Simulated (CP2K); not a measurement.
**CH3Cl (chloromethane) at BLYP-D3(BJ)/DZVP-MOLOPT-SR-GTH (core potential)**

Aim: the energy change on altering one bond length of CH3Cl (chloromethane) at BLYP-D3(BJ)/DZVP-MOLOPT-SR-GTH (core potential), from 2 runs. 

The calculation is run with CP2K 2026.2.

2 further runs of the same task are left out: 1 that didn't finish, 1 set aside as unsound or not needed.

**The experiment to reproduce.**

NIST CCCBDB quotes, for the gas: dipole moment 1.87 D.

The results are compared with them further down.

## 1. The system as given

The species is CH3Cl (5 atoms), meant as a singlet with charge 0. As SMILES, `CCl`. The coordinates come from a PBE0-D4/def2-TZVP relaxation.

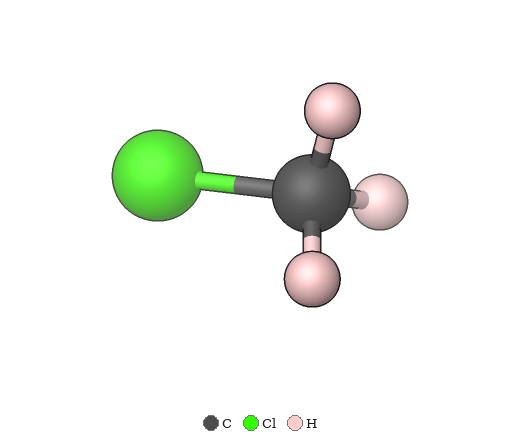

The structure, seen from a chosen angle (carbon dark grey, chlorine green, hydrogen pink).

## 2. The energy at BLYP-D3(BJ)/DZVP-MOLOPT-SR-GTH (core potential)

The input, molecule.xyz:

```xyz
5

C     -0.120900     0.010000     0.051300
Cl     1.469400    -0.290800    -0.672500
H     -0.284800    -0.715400     0.844700
H     -0.880000    -0.097100    -0.720100
H     -0.133800     1.019700     0.455100
```

The input, molecule.inp:

```
&GLOBAL
    PROJECT molecule
    RUN_TYPE ENERGY
    PRINT_LEVEL MEDIUM
&END GLOBAL

&FORCE_EVAL
    METHOD Quickstep
    &DFT
        BASIS_SET_FILE_NAME BASIS_MOLOPT
        POTENTIAL_FILE_NAME GTH_POTENTIALS
        ! Quickstep
        &QS
            METHOD GPW
            EPS_DEFAULT 1.0E-10
        &END QS
        &MGRID
            CUTOFF 400
            REL_CUTOFF 50
            NGRIDS 4
        &END MGRID
        &POISSON
            PERIODIC NONE
            POISSON_SOLVER MULTIPOLE
        &END POISSON
        &SCF
            SCF_GUESS ATOMIC
            EPS_SCF 1.0E-06
            MAX_SCF 150
            ADDED_MOS 10
            &DIAGONALIZATION
                ALGORITHM STANDARD
            &END DIAGONALIZATION
            &MIXING
                METHOD PULAY_MIXING
                ALPHA 0.4
                NBUFFER 4
            &END MIXING
        &END SCF
        &XC
            &XC_FUNCTIONAL BLYP
            &END XC_FUNCTIONAL
            &VDW_POTENTIAL
                POTENTIAL_TYPE PAIR_POTENTIAL
                &PAIR_POTENTIAL
                    TYPE DFTD3(BJ)
                    PARAMETER_FILE_NAME dftd3.dat
                    REFERENCE_FUNCTIONAL BLYP
                    R_CUTOFF 15
                &END PAIR_POTENTIAL
            &END VDW_POTENTIAL
        &END XC
        &PRINT
            &MOMENTS
                PERIODIC F
                REFERENCE COM
                MAX_MOMENT 1
            &END MOMENTS
            &MO ON
                ENERGIES T
                OCCUPATION_NUMBERS T
                NDIGITS 6
                &EACH
                    QS_SCF 0
                &END EACH
                ADD_LAST NUMERIC
            &END MO
            &HIRSHFELD OFF
            &END HIRSHFELD
        &END PRINT
    &END DFT
    ! structure
    &SUBSYS
        &CELL
            ABC 9.3 8.7 8.6
            PERIODIC NONE
        &END CELL
        &TOPOLOGY
            COORD_FILE_NAME molecule.xyz
            COORD_FILE_FORMAT XYZ
            &CENTER_COORDINATES
            &END CENTER_COORDINATES
        &END TOPOLOGY
        &KIND C
            BASIS_SET DZVP-MOLOPT-SR-GTH-q4
            POTENTIAL GTH-BLYP-q4
        &END KIND
        &KIND Cl
            BASIS_SET DZVP-MOLOPT-SR-GTH-q7
            POTENTIAL GTH-BLYP-q7
        &END KIND
        &KIND H
            BASIS_SET DZVP-MOLOPT-SR-GTH-q1
            POTENTIAL GTH-BLYP-q1
        &END KIND
    &END SUBSYS
&END FORCE_EVAL
```

Command:

```bash
$ OMP_NUM_THREADS=1 cp2k.psmp -i molecule.inp -o molecule.out
```

Log:

```text
CP2K| version string:                                       CP2K version 2026.2
[...]
 GLOBAL| Method name                                                        CP2K
[...]
 GLOBAL| Run type                                                         ENERGY
[...]
 DFT| Spin restricted Kohn-Sham (RKS) calculation                            RKS
 DFT| Multiplicity                                                             1
[...]
 DFT| Charge                                                                   0
[...]
 FUNCTIONAL| BECKE88:
 FUNCTIONAL| LYP:
[...]
 QS| Method:                                                                 GPW
[...]
 QS| Density cutoff [a.u.]:                                                200.0
[...]
 QS| Relative density cutoff [a.u.]:                                        25.0
[...]
                             - Atoms:                                          5
[...]
                             - Spherical basis functions:                     41
[...]
 Number of electrons:                                                         14
[...]
     1 NoMix/Diag. 0.40E+00    0.5     0.90453706       -21.9458530206 -2.19E+01
[...]
    16 Pulay/Diag. 0.40E+00    0.6     0.00000060       -22.3901939385  1.89E-07
  *** SCF run converged in    16 steps ***
[...]
  Overlap energy of the core charge distribution:               0.00000098174476
  Self energy of the core charge distribution:                -51.29617873171146
  Core Hamiltonian energy:                                     13.49336386791233
  Hartree energy:                                              21.09076167377519
  Exchange-correlation energy:                                 -5.67340867705185
  Dispersion energy:                                           -0.00473305313482
  Total energy:                                               -22.39019393846585
[...]
                     Mulliken Population Analysis
 #  Atom  Element  Kind  Atomic population                           Net charge
       1     C        1          4.199732                             -0.199732
       2     Cl       2          7.051329                             -0.051329
       3     H        3          0.916331                              0.083669
       4     H        3          0.916427                              0.083573
       5     H        3          0.916181                              0.083819
 # Total charge                             14.000000                 -0.000000
[...]
  Dipole moment [Debye]
    X= -0.1480519E+01 Y=  0.2830526E+00 Z=  0.6781083E+00  Total=      1.6528414
 ENERGY| Total FORCE_EVAL ( QS ) energy [hartree]            -22.390193938465845
[...]
```

Run time: 9.9 s. Hardware: 1 thread of Arm Neoverse V2, shared host; peak memory 0.85 GiB.

## 3. The distorted shape

The input, molecule.xyz:

```xyz
5

C     -0.038947     0.372715    -0.345416
Cl     1.551353     0.071915    -1.069216
H     -0.284800    -0.715400     0.844700
H     -0.798047     0.265615    -1.116816
H     -0.051847     1.382415     0.058384
```

The input, mol.inp:

```
&GLOBAL
    PROJECT mol
    RUN_TYPE ENERGY
    PRINT_LEVEL MEDIUM
&END GLOBAL
&FORCE_EVAL
    METHOD QS
    &DFT
        BASIS_SET_FILE_NAME BASIS_MOLOPT
        POTENTIAL_FILE_NAME GTH_POTENTIALS
        &QS
            METHOD GPW
            EPS_DEFAULT 1.0E-10
        &END QS
        &MGRID
            CUTOFF 400
            REL_CUTOFF 50
            NGRIDS 4
        &END MGRID
        &POISSON
            PERIODIC NONE
            POISSON_SOLVER MULTIPOLE
        &END POISSON
        &SCF
            SCF_GUESS ATOMIC
            EPS_SCF 1.0E-06
            MAX_SCF 50
            &OT
                MINIMIZER DIIS
                PRECONDITIONER FULL_SINGLE_INVERSE
            &END OT
            &OUTER_SCF
                EPS_SCF 1.0E-06
                MAX_SCF 8
            &END OUTER_SCF
        &END SCF
        &XC
            &XC_FUNCTIONAL BLYP
            &END XC_FUNCTIONAL
            &VDW_POTENTIAL
                POTENTIAL_TYPE PAIR_POTENTIAL
                &PAIR_POTENTIAL
                    TYPE DFTD3(BJ)
                    PARAMETER_FILE_NAME dftd3.dat
                    REFERENCE_FUNCTIONAL BLYP
                    R_CUTOFF 15
                &END PAIR_POTENTIAL
            &END VDW_POTENTIAL
        &END XC
        &PRINT
            &MOMENTS
                PERIODIC F
                REFERENCE COM
                MAX_MOMENT 1
            &END MOMENTS
            &MO_CUBES
                NLUMO 1
                NHOMO -1
                WRITE_CUBE F
            &END MO_CUBES
            &HIRSHFELD OFF
            &END HIRSHFELD
        &END PRINT
    &END DFT
    &SUBSYS
        &CELL
            ABC 9.3 9.1 9
            PERIODIC NONE
        &END CELL
        &TOPOLOGY
            COORD_FILE_NAME molecule.xyz
            COORD_FILE_FORMAT XYZ
            &CENTER_COORDINATES
            &END CENTER_COORDINATES
        &END TOPOLOGY
        &KIND C
            BASIS_SET DZVP-MOLOPT-SR-GTH-q4
            POTENTIAL GTH-BLYP-q4
        &END KIND
        &KIND Cl
            BASIS_SET DZVP-MOLOPT-SR-GTH-q7
            POTENTIAL GTH-BLYP-q7
        &END KIND
        &KIND H
            BASIS_SET DZVP-MOLOPT-SR-GTH-q1
            POTENTIAL GTH-BLYP-q1
        &END KIND
    &END SUBSYS
&END FORCE_EVAL
```

Command:

```bash
$ OMP_NUM_THREADS=1 cp2k.psmp -i mol.inp > mol.out 2>&1
```

Log:

```text
CP2K| version string:                                       CP2K version 2026.2
[...]
 GLOBAL| Method name                                                        CP2K
[...]
 GLOBAL| Run type                                                         ENERGY
[...]
 DFT| Spin restricted Kohn-Sham (RKS) calculation                            RKS
 DFT| Multiplicity                                                             1
[...]
 DFT| Charge                                                                   0
[...]
 FUNCTIONAL| BECKE88:
 FUNCTIONAL| LYP:
[...]
 QS| Method:                                                                 GPW
[...]
 QS| Density cutoff [a.u.]:                                                200.0
[...]
 QS| Relative density cutoff [a.u.]:                                        25.0
[...]
                             - Atoms:                                          5
[...]
                             - Spherical basis functions:                     41
[...]
 Number of electrons:                                                         14
[...]
     1 OT DIIS     0.80E-01    0.6     0.22615684       -21.2085779653 -2.12E+01
[...]
    22 OT DIIS     0.80E-01    0.6     0.00000092       -22.3142023890 -8.42E-11
  *** SCF run converged in    22 steps ***
[...]
  Overlap energy of the core charge distribution:               0.00000065479784
  Self energy of the core charge distribution:                -51.29617873171146
  Core Hamiltonian energy:                                     13.23507712891409
  Hartree energy:                                              21.31805254687937
  Exchange-correlation energy:                                 -5.56549240852507
  Dispersion energy:                                           -0.00566157938074
  Total energy:                                               -22.31420238902597
[...]
                     Mulliken Population Analysis
 #  Atom  Element  Kind  Atomic population                           Net charge
       1     C        1          4.258617                             -0.258617
       2     Cl       2          7.048390                             -0.048390
       3     H        3          0.834181                              0.165819
       4     H        3          0.929466                              0.070534
       5     H        3          0.929345                              0.070655
 # Total charge                             14.000000                  0.000000
[...]
  Dipole moment [Debye]
    X= -0.1299107E+01 Y=  0.1854046E+00 Z=  0.6534826E+00  Total=      1.4659783
[...]
 HOMO - LUMO gap [eV] :    5.925482
 ENERGY| Total FORCE_EVAL ( QS ) energy [hartree]            -22.314202389025972
[...]
```

Wall time 15 s (1 thread of Arm Neoverse V2, shared host); peak memory 0.74 GiB.

## 4. Results

Level: BLYP-D3(BJ)/DZVP-MOLOPT-SR-GTH (core potential).

| quantity | value |
| --- | --- |
| first shape: total energy | -22.39019 Eh |
| first shape: dipole moment | 1.65 D |
| first shape: HOMO energy | -6.69 eV |
| first shape: LUMO energy | 0.21 eV |
| first shape: HOMO–LUMO gap | 6.90 eV |
| first shape: dispersion energy | -12.43 kJ/mol |
| distorted shape: total energy | -22.31420 Eh |
| distorted shape: dipole moment | 1.47 D |
| distorted shape: HOMO energy | -6.38 eV |
| distorted shape: LUMO energy | -0.46 eV |
| distorted shape: HOMO–LUMO gap | 5.93 eV |
| distorted shape: dispersion energy | -14.86 kJ/mol |
| energy change with the C1–H3 bond stretched from 1.087 to 1.631 Å | 2.068 eV |

In words: With the C1–H3 bond stretched from 1.087 to 1.631 Å the energy rises by 2.07 eV (200 kJ/mol). The first shape isn't relaxed at this level, so the change isn't measured from a minimum. Experiment gives 1.87 D for the dipole moment (NIST CCCBDB), so the computed value is 0.22 D (12 %) too low.
